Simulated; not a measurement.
System: BaBrF, space group P4/nmm (No. 129).

Starting cell:
```
CELL_PARAMETERS angstrom
4.45621 0.00000 0.00000
0.00000 4.45621 0.00000
0.00000 0.00000 7.38841
ATOMIC_POSITIONS crystal
Ba 0.50000 0.00000 0.19192
Ba 0.00000 0.50000 0.80808
Br 0.50000 0.00000 0.64805
Br 0.00000 0.50000 0.35195
F 0.00000 0.00000 0.00000
F 0.50000 0.50000 0.00000
```

Method: perturbation theory at the zone centre of a relaxed insulator, optical modes (intensities summed over a level), dielectric tensors and Born charges, a negative frequency is imaginary, spin-unpolarised plane waves. Level: PBEsol.

```
            setting   value
periodic directions       3
         potentials     PAW
        wave cutoff  420 eV
             k mesh   6×6×4
```

Predict the infrared spectrum of the zone-centre phonons.

The strongest infrared line is at 195.9 cm⁻¹, followed by 262.8 (50 % of it), 92.9 (27 % of it) and 93.1 (21 % of it).

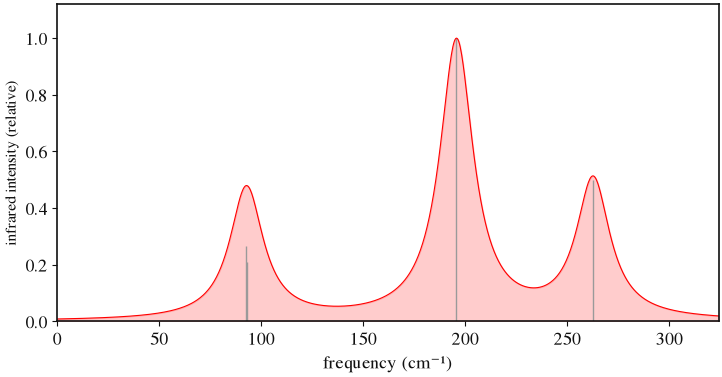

Lines are broadened by Lorentzians of 20 cm⁻¹ full width; the spectrum is scaled to its strongest line. These are zero-field (TO) frequencies; inactive modes don't show.

Limits of the calculation: empty bands loosely converged; reference bands not vouched for.

Time and hardware: the PBEsol phonon run behind this took 77 s (wall time) on one NVIDIA H100 GPU, with 2 threads of AMD EPYC 7R13 (Zen 3). The host was shared, so the time is rough. The program was a development build.
